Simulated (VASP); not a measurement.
# Band-edge properties of BaS, part 6 of 8

Wanted: where the band edges of BaS lie, how heavy the carriers are and how strain moves the gap. The start is a cell from a database of measured crystal structures.

VASP 6.6.1, plane waves and PAW; the level of theory is named at each step.

So far, least gap on mesh and path (eV): step 3 (bands on a dense mesh, PBE) 2.11; step 5 (bands with spin-orbit coupling, PBE, spin-orbit coupling) 2.06; step 8 (bands on the mesh of the strain series, PBE) 2.11; step 10 (bands of the strained cell, strain hydrostatic -0.5 %, PBE) 2.08.

## (11) Strained cell, atoms relaxed, strain hydrostatic 0.5 %

Level of this step: PBE; plane waves and PAW (Ba_sv, S) (VASP).

File INCAR:

```
SYSTEM = BaS
PREC = Accurate
ENCUT = 400
EDIFF = 1E-06
NELM = 100
ISMEAR = 0
SIGMA = 0.02
LREAL = .FALSE.
ALGO = Normal
GGA = PE
NBANDS = 14
LORBIT = 11
LWAVE = .FALSE.
LCHARG = .FALSE.
KPAR = 4
IBRION = 2
NSW = 30
ISIF = 2
EDIFFG = -0.003
```

File POSCAR:

```
BaS
1.0
    0.0000000000      3.2097187500      3.2097187500
    3.2097187500      0.0000000000      3.2097187500
    3.2097187500      3.2097187500      0.0000000000
Ba S
1 1
Direct
    0.0000000000      0.0000000000      0.0000000000
    0.5000000000      0.5000000000      0.5000000000
```

File KPOINTS:

```
Automatic mesh
0
Gamma
8 8 8
0 0 0
```

PAW data sets: Ba_sv and S (PBE family, release 64).

The run is started by

```bash
mpirun -np 4 vasp_std
```

The log of the run:

```text
[... set-up lines as in an earlier step ...]
 entering main loop
       N       E                     dE             d eps       ncg     rms          rms(c)
DAV:   1     0.741468627170E+02    0.74147E+02   -0.58774E+03   812   0.800E+02
DAV:   2    -0.648348339028E+01   -0.80630E+02   -0.72131E+02  1082   0.157E+02
DAV:   3    -0.106059409059E+02   -0.41225E+01   -0.40949E+01  1110   0.392E+01
DAV:   4    -0.106760262569E+02   -0.70085E-01   -0.70063E-01  1026   0.536E+00
[...]
DAV:  11    -0.101906917747E+02   -0.11060E-03   -0.14039E-04   992   0.702E-02    0.172E-02
DAV:  12    -0.101906960180E+02   -0.42434E-05   -0.80439E-06   956   0.185E-02    0.475E-03
DAV:  13    -0.101906957984E+02    0.21960E-06   -0.59636E-07   778   0.491E-03
   1 F= -.10190696E+02 E0= -.10190696E+02  d E =-.101907E+02
[...]
reached required accuracy - stopping structural energy minimisation
```

Elapsed: 3.4 s, on 4 MPI ranks of Intel Xeon 6975P-C (Granite Rapids), shared host; peak memory 0.64 GiB.

From OUTCAR (step 11):

```text
  Total        0.3043551      0.3043551      0.3043551      0.0000000      0.0000000      0.0000000
  in kB        7.3732723      7.3732723      7.3732723      0.0000000      0.0000000      0.0000000
  external PRESSURE =       7.3732723 kB  Pullay stress =       0.0000000 kB

 POSITION                                       TOTAL-FORCE (eV/Angst)
 -----------------------------------------------------------------------------------
      0.00000      0.00000      0.00000         0.000000     -0.000000      0.000000
      3.20972      3.20972      3.20972        -0.000000      0.000000     -0.000000
 -----------------------------------------------------------------------------------
    total drift:                               -0.000000      0.000000      0.000000

  FREE ENERGIE OF THE ION-ELECTRON SYSTEM (eV)
  ---------------------------------------------------
  free  energy   TOTEN  =       -10.1906957984 eV

  energy  without entropy=      -10.1906957984  energy(sigma->0) =      -10.19069580

[... 2 parts as in an earlier step ...]

[... 2 further parts left out ...]
[key lines of the parts left out:]
E-fermi :   1.5146
```

The forces vanish from the start, and no atom moves.

## (12) Bands of the strained cell, strain hydrostatic 0.5 %

Changes to INCAR since step 11:

```diff
@@ -10,3 +10,3 @@
 GGA = PE
-NBANDS = 14
+NBANDS = 20
 LORBIT = 11
@@ -15,5 +15,2 @@
 KPAR = 4
-IBRION = 2
-NSW = 30
 ISIF = 2
-EDIFFG = -0.003
```

POSCAR is that of step 11.

KPOINTS is that of step 11.

File KPOINTS_OPT:

```
Line mode
16
Line-mode
Reciprocal
  0.00000000   0.00000000   0.00000000 GAMMA
  0.50000000   0.00000000   0.50000000 X

  0.50000000   0.00000000   0.50000000 X
  0.50000000   0.25000000   0.75000000 W

  0.50000000   0.25000000   0.75000000 W
  0.37500000   0.37500000   0.75000000 K

  0.37500000   0.37500000   0.75000000 K
  0.00000000   0.00000000   0.00000000 GAMMA

  0.00000000   0.00000000   0.00000000 GAMMA
  0.50000000   0.50000000   0.50000000 L

  0.50000000   0.50000000   0.50000000 L
  0.62500000   0.25000000   0.62500000 U

  0.62500000   0.25000000   0.62500000 U
  0.50000000   0.25000000   0.75000000 W

  0.50000000   0.25000000   0.75000000 W
  0.50000000   0.50000000   0.50000000 L

  0.50000000   0.50000000   0.50000000 L
  0.37500000   0.37500000   0.75000000 K

  0.62500000   0.25000000   0.62500000 U
  0.50000000   0.00000000   0.50000000 X
```

The run is started by

```bash
mpirun -np 4 vasp_std
```

The log of the run:

```text
[... set-up lines as in an earlier step ...]
 entering main loop
       N       E                     dE             d eps       ncg     rms          rms(c)
DAV:   1     0.668077990839E+02    0.66808E+02   -0.55473E+03  1160   0.561E+02
DAV:   2    -0.694748127732E+01   -0.73755E+02   -0.67961E+02  1532   0.131E+02
DAV:   3    -0.106144183319E+02   -0.36669E+01   -0.36356E+01  1480   0.278E+01
DAV:   4    -0.106762289742E+02   -0.61811E-01   -0.61780E-01  1496   0.359E+00
[...]
DAV:  11    -0.101906925924E+02   -0.29003E-04   -0.52069E-05  1448   0.333E-02    0.101E-02
DAV:  12    -0.101906954261E+02   -0.28337E-05   -0.39215E-06  1288   0.969E-03    0.537E-03
DAV:  13    -0.101906957168E+02   -0.29072E-06   -0.11321E-06  1292   0.500E-03
   1 F= -.10190696E+02 E0= -.10190696E+02  d E =-.154948E-35
 Start KPOINTS_OPT (optional k-point list driver)
k-point batch [1-29\160]
       N       E                     dE             ncg
DAV:   1    -0.133888457913E+04   -0.10813E+05     1160
DAV:   2    -0.340221729753E+04   -0.20633E+04     1524
DAV:   3    -0.350981822883E+04   -0.10760E+03     1484
DAV:   4    -0.351150534237E+04   -0.16871E+01     1432
DAV:   5    -0.351154503456E+04   -0.39692E-01     1500
DAV:   6    -0.351154622706E+04   -0.11925E-02     1460
DAV:   7    -0.351154626707E+04   -0.40001E-04     1460
DAV:   8    -0.351154626829E+04   -0.12281E-05      988
DAV:   9    -0.351154626842E+04   -0.12514E-06      832
[...]
k-point batch [146-160\160]
       N       E                     dE             ncg
DAV:   1     0.542394363127E+04   -0.73561E+04      600
DAV:   2     0.440535752179E+04   -0.10186E+04      792
DAV:   3     0.435292478059E+04   -0.52433E+02      736
DAV:   4     0.435209992342E+04   -0.82486E+00      772
DAV:   5     0.435207783478E+04   -0.22089E-01      748
DAV:   6     0.435207717597E+04   -0.65881E-03      780
DAV:   7     0.435207715423E+04   -0.21731E-04      752
DAV:   8     0.435207715352E+04   -0.71125E-06      520
```

It took 13 s on 4 MPI ranks; peak memory 0.73 GiB; 49 s of CPU time.

OUTCAR, selected parts (step 12):

```text
  Total        0.3051974      0.3051974      0.3051974      0.0000000      0.0000000      0.0000000
  in kB        7.3936763      7.3936763      7.3936763      0.0000000      0.0000000      0.0000000
  external PRESSURE =       7.3936763 kB  Pullay stress =       0.0000000 kB

 POSITION                                       TOTAL-FORCE (eV/Angst)
 -----------------------------------------------------------------------------------
      0.00000      0.00000      0.00000         0.000000      0.000000      0.000000
      3.20972      3.20972      3.20972        -0.000000     -0.000000     -0.000000
 -----------------------------------------------------------------------------------
    total drift:                               -0.000000      0.000000      0.000000

  FREE ENERGIE OF THE ION-ELECTRON SYSTEM (eV)
  ---------------------------------------------------
  free  energy   TOTEN  =       -10.1906957168 eV

  energy  without entropy=      -10.1906957168  energy(sigma->0) =      -10.19069572

[... 2 parts as in an earlier step ...]

[... 1 further part left out ...]
[key lines of the parts left out:]
E-fermi :   1.5477
```

The run ends at a pressure of 0.74 GPa.

## (13) Strained cell, atoms relaxed, strain along x -0.5 %

Changes to INCAR since step 12:

```diff
@@ -10,3 +10,3 @@
 GGA = PE
-NBANDS = 20
+NBANDS = 14
 LORBIT = 11
@@ -15,2 +15,5 @@
 KPAR = 4
+IBRION = 2
+NSW = 30
 ISIF = 2
+EDIFFG = -0.003
```

File POSCAR:

```
BaS
1.0
    0.0000000000      3.1937500000      3.1937500000
    3.1777812500      0.0000000000      3.1937500000
    3.1777812500      3.1937500000      0.0000000000
Ba S
1 1
Direct
    0.0000000000      0.0000000000      0.0000000000
    0.5000000000      0.5000000000      0.5000000000
```

KPOINTS is that of step 12.

The run is started by

```bash
mpirun -np 4 vasp_std
```

The log of the run:

```text
[... set-up lines as in an earlier step ...]
 entering main loop
       N       E                     dE             d eps       ncg     rms          rms(c)
DAV:   1     0.720726825412E+02    0.72073E+02   -0.59213E+03  1652   0.806E+02
DAV:   2    -0.662972468135E+01   -0.78702E+02   -0.71378E+02  2264   0.160E+02
DAV:   3    -0.105884652845E+02   -0.39587E+01   -0.39296E+01  2232   0.385E+01
DAV:   4    -0.106584571694E+02   -0.69992E-01   -0.69968E-01  2176   0.542E+00
[...]
DAV:  11    -0.101804210346E+02   -0.98937E-04   -0.12888E-04  2060   0.679E-02    0.161E-02
DAV:  12    -0.101804248002E+02   -0.37656E-05   -0.73923E-06  1958   0.179E-02    0.549E-03
DAV:  13    -0.101804246452E+02    0.15491E-06   -0.36882E-07  1558   0.391E-03
   1 F= -.10180425E+02 E0= -.10180425E+02  d E =-.101804E+02
[...]
reached required accuracy - stopping structural energy minimisation
```

The job ended after 5.2 s (4 MPI ranks; peak memory 0.71 GiB; 18 s of CPU time).

OUTCAR, selected parts (step 13):

```text
  Total        0.7997868      0.6152852      0.6152852      0.0000000      0.0000000      0.0000000
  in kB       19.7664645     15.2065678     15.2065678      0.0000000      0.0000000      0.0000000
  external PRESSURE =      16.7265334 kB  Pullay stress =       0.0000000 kB

 POSITION                                       TOTAL-FORCE (eV/Angst)
 -----------------------------------------------------------------------------------
      0.00000      0.00000      0.00000         0.000000      0.000000      0.000000
      3.17778      3.19375      3.19375         0.000000      0.000000      0.000000
 -----------------------------------------------------------------------------------
    total drift:                               -0.000000      0.000000      0.000000

  FREE ENERGIE OF THE ION-ELECTRON SYSTEM (eV)
  ---------------------------------------------------
  free  energy   TOTEN  =       -10.1804246452 eV

  energy  without entropy=      -10.1804246452  energy(sigma->0) =      -10.18042465

[... 1 part as in an earlier step ...]

[... 3 further parts left out ...]
[key lines of the parts left out:]
E-fermi :   1.6708
```

The run keeps the 16 symmetry operations of its start, so it cannot find a distortion of lower symmetry.

The forces vanish from the start, and no atom moves.

## (14) Bands of the strained cell, strain along x -0.5 %

Changes to INCAR since step 13:

```diff
@@ -10,3 +10,3 @@
 GGA = PE
-NBANDS = 14
+NBANDS = 20
 LORBIT = 11
@@ -15,5 +15,2 @@
 KPAR = 4
-IBRION = 2
-NSW = 30
 ISIF = 2
-EDIFFG = -0.003
```

POSCAR is that of step 13.

KPOINTS is that of step 13.

File KPOINTS_OPT:

```
Line mode
16
Line-mode
Reciprocal
  0.00000000   0.00000000   0.00000000 GAMMA
  0.50000000   0.00000000   0.50000000 X

  0.50000000   0.00000000   0.50000000 X
  0.75251888   0.25251888   0.50000000 Y

  0.75251888   0.25251888   0.50000000 Y
  0.75251888   0.37625944   0.37625944 S

  0.75251888   0.37625944   0.37625944 S
  0.00000000   0.00000000   0.00000000 GAMMA

  0.00000000   0.00000000   0.00000000 GAMMA
  0.00000000  -0.50000000  -0.50000000 Z

  0.00000000  -0.50000000  -0.50000000 Z
  0.24748112  -0.37625944  -0.37625944 S1

  0.24748112  -0.37625944  -0.37625944 S1
  0.50000000   0.00000000   0.00000000 N

  0.50000000   0.00000000   0.00000000 N
  0.50000000  -0.25000000   0.25000000 P

  0.50000000  -0.25000000   0.25000000 P
  0.24748112  -0.50000000  -0.25251888 Y1

  0.24748112  -0.50000000  -0.25251888 Y1
  0.00000000  -0.50000000  -0.50000000 Z

  0.50000000   0.00000000   0.50000000 X
  0.50000000  -0.25000000   0.25000000 P
```

The run is started by

```bash
mpirun -np 4 vasp_std
```

The log of the run:

```text
[... set-up lines as in an earlier step ...]
 entering main loop
       N       E                     dE             d eps       ncg     rms          rms(c)
DAV:   1     0.616001026132E+02    0.61600E+02   -0.56037E+03  2368   0.565E+02
DAV:   2    -0.741969255210E+01   -0.69020E+02   -0.63146E+02  3116   0.131E+02
DAV:   3    -0.106147830795E+02   -0.31951E+01   -0.31688E+01  3096   0.258E+01
DAV:   4    -0.106592467450E+02   -0.44464E-01   -0.44444E-01  2940   0.311E+00
[...]
DAV:  11    -0.101804218459E+02   -0.13057E-04   -0.43681E-05  2988   0.331E-02    0.963E-03
DAV:  12    -0.101804242790E+02   -0.24330E-05   -0.40155E-06  2656   0.969E-03    0.587E-03
DAV:  13    -0.101804245300E+02   -0.25101E-06   -0.13312E-06  2596   0.550E-03
   1 F= -.10180425E+02 E0= -.10180425E+02  d E =-.444539E-32
 Start KPOINTS_OPT (optional k-point list driver)
k-point batch [1-59\176]
       N       E                     dE             ncg
DAV:   1    -0.279753586760E+04   -0.25571E+05     2360
DAV:   2    -0.688822844933E+04   -0.40907E+04     3128
DAV:   3    -0.708408114189E+04   -0.19585E+03     3160
DAV:   4    -0.708704506245E+04   -0.29639E+01     2872
DAV:   5    -0.708711684684E+04   -0.71784E-01     3008
DAV:   6    -0.708711902014E+04   -0.21733E-02     2940
DAV:   7    -0.708711909312E+04   -0.72977E-04     2932
DAV:   8    -0.708711909555E+04   -0.24363E-05     1960
DAV:   9    -0.708711909577E+04   -0.21833E-06     1648
[...]
k-point batch [119-176\176]
       N       E                     dE             ncg
DAV:   1    -0.247229937972E+04   -0.29495E+05     2320
DAV:   2    -0.639817612421E+04   -0.39259E+04     3120
DAV:   3    -0.658454550812E+04   -0.18637E+03     3080
DAV:   4    -0.658723448564E+04   -0.26890E+01     2788
DAV:   5    -0.658730594086E+04   -0.71455E-01     2872
DAV:   6    -0.658730809260E+04   -0.21517E-02     2824
DAV:   7    -0.658730816499E+04   -0.72395E-04     2856
DAV:   8    -0.658730816739E+04   -0.24013E-05     1880
DAV:   9    -0.658730816765E+04   -0.25324E-06     1452
```

The job ended after 16 s (4 MPI ranks; peak memory 0.85 GiB).

Parts of OUTCAR (step 14):

```text
  Total        0.8010895      0.6165853      0.6165853      0.0000000      0.0000000     -0.0000000
  in kB       19.7986605     15.2387003     15.2387003      0.0000000      0.0000000     -0.0000000
  external PRESSURE =      16.7586871 kB  Pullay stress =       0.0000000 kB

 POSITION                                       TOTAL-FORCE (eV/Angst)
 -----------------------------------------------------------------------------------
      0.00000      0.00000      0.00000         0.000000     -0.000000      0.000000
      3.17778      3.19375      3.19375         0.000000      0.000000     -0.000000
 -----------------------------------------------------------------------------------
    total drift:                               -0.000000      0.000000      0.000000

  FREE ENERGIE OF THE ION-ELECTRON SYSTEM (eV)
  ---------------------------------------------------
  free  energy   TOTEN  =       -10.1804245300 eV

  energy  without entropy=      -10.1804245300  energy(sigma->0) =      -10.18042453

[... 1 part as in an earlier step ...]

[... 2 further parts left out ...]
[key lines of the parts left out:]
E-fermi :   1.6513
```

Electronic bands along the path, in eV, zero at the valence-band top; v1 is the highest filled band, c1 the lowest empty one:

```
    point     v3     v2     v1    c1    c2    c3    c4
        Γ  -0.02  -0.02   0.00  3.61  3.85  3.85  3.88
        X  -0.54  -0.15  -0.13  2.09  5.93  6.05  7.49
        Y  -1.13  -0.51  -0.48  4.23  4.31  6.32  6.90
        S  -0.95  -0.62  -0.53  3.25  5.97  6.63  6.77
        Γ  -0.02  -0.02   0.00  3.61  3.85  3.85  3.88
        Z  -0.51  -0.15  -0.15  2.08  5.94  6.05  7.51
       S1  -0.95  -0.62  -0.53  3.25  5.97  6.63  6.77
        N  -1.96  -1.11  -1.11  5.55  5.69  6.31  6.32
        P  -1.15  -0.51  -0.51  4.30  4.30  6.29  6.88
       Y1  -1.13  -0.51  -0.48  4.23  4.31  6.32  6.90
        Z  -0.51  -0.15  -0.15  2.08  5.94  6.05  7.51
jump to X  -0.54  -0.15  -0.13  2.09  5.93  6.05  7.49
        P  -1.15  -0.51  -0.51  4.30  4.30  6.29  6.88
```

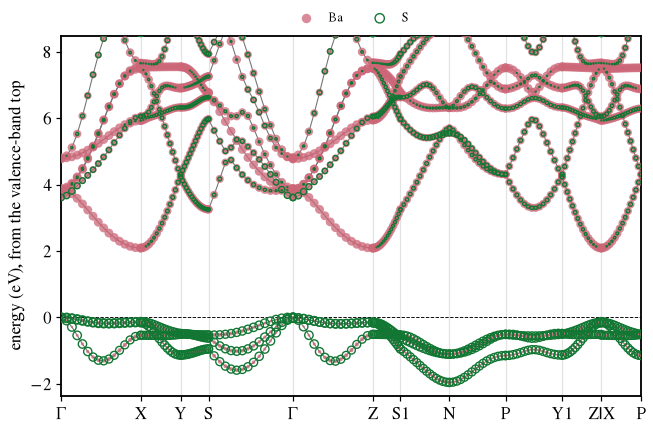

Electronic bands along the path; dots are coloured as in the legend, and their area grows with the weight.

Between step 8 and this run (strain along x -0.5 %) the value for the least gap on mesh and path moves from 2.11 eV to 2.08 eV.

## (15) Strained cell, atoms relaxed, strain along x 0.5 %

Changes to INCAR since step 14:

```diff
@@ -10,3 +10,3 @@
 GGA = PE
-NBANDS = 20
+NBANDS = 14
 LORBIT = 11
@@ -15,2 +15,5 @@
 KPAR = 4
+IBRION = 2
+NSW = 30
 ISIF = 2
+EDIFFG = -0.003
```

File POSCAR:

```
BaS
1.0
    0.0000000000      3.1937500000      3.1937500000
    3.2097187500      0.0000000000      3.1937500000
    3.2097187500      3.1937500000      0.0000000000
Ba S
1 1
Direct
    0.0000000000      0.0000000000      0.0000000000
    0.5000000000      0.5000000000      0.5000000000
```

KPOINTS is that of step 14.

The run is started by

```bash
mpirun -np 4 vasp_std
```

The log of the run:

```text
[... set-up lines as in an earlier step ...]
 entering main loop
       N       E                     dE             d eps       ncg     rms          rms(c)
DAV:   1     0.721621470258E+02    0.72162E+02   -0.58644E+03  1652   0.801E+02
DAV:   2    -0.648698179171E+01   -0.78649E+02   -0.71431E+02  2216   0.163E+02
DAV:   3    -0.105894496201E+02   -0.41025E+01   -0.40721E+01  2180   0.391E+01
DAV:   4    -0.106676114669E+02   -0.78162E-01   -0.78144E-01  2144   0.572E+00
[...]
DAV:  11    -0.101863535043E+02   -0.10742E-03   -0.13942E-04  2048   0.702E-02    0.165E-02
DAV:  12    -0.101863576176E+02   -0.41133E-05   -0.79995E-06  1940   0.185E-02    0.556E-03
DAV:  13    -0.101863574296E+02    0.18801E-06   -0.48713E-07  1564   0.446E-03
   1 F= -.10186357E+02 E0= -.10186357E+02  d E =-.101864E+02
[...]
reached required accuracy - stopping structural energy minimisation
```

Elapsed: 5.2 s, on 4 MPI ranks; peak memory 0.72 GiB; 18 s of CPU time.

From OUTCAR (step 15):

```text
  Total        0.3732879      0.5463171      0.5463171      0.0000000      0.0000000     -0.0000000
  in kB        9.1338887     13.3676970     13.3676970      0.0000000      0.0000000     -0.0000000
  external PRESSURE =      11.9564276 kB  Pullay stress =       0.0000000 kB

 POSITION                                       TOTAL-FORCE (eV/Angst)
 -----------------------------------------------------------------------------------
      0.00000      0.00000      0.00000         0.000000      0.000000      0.000000
      3.20972      3.19375      3.19375         0.000000      0.000000      0.000000
 -----------------------------------------------------------------------------------
    total drift:                               -0.000000      0.000000      0.000000

  FREE ENERGIE OF THE ION-ELECTRON SYSTEM (eV)
  ---------------------------------------------------
  free  energy   TOTEN  =       -10.1863574296 eV

  energy  without entropy=      -10.1863574296  energy(sigma->0) =      -10.18635743

[... 2 parts as in an earlier step ...]

[... 2 further parts left out ...]
[key lines of the parts left out:]
E-fermi :   1.5346
```

The forces vanish from the start, and no atom moves.

[end of part 6 of 8]

[Lines on the potential files, build, host, timing and source positions are cut from VASP's logs without a mark.]

[Logs are printed without paths, hosts, clocks, repeated set-up lines and the standing remarks that a program may print on its own settings, such as how far it seeks lower states.]

[Hosts, paths, dates, database ids (printed as entryN), source tags and the programs' standing remarks are cut or masked in the printed files.]

[In band tables of VASP the shares of atoms and orbitals are scaled to a sum of 1 inside the atoms' spheres.]
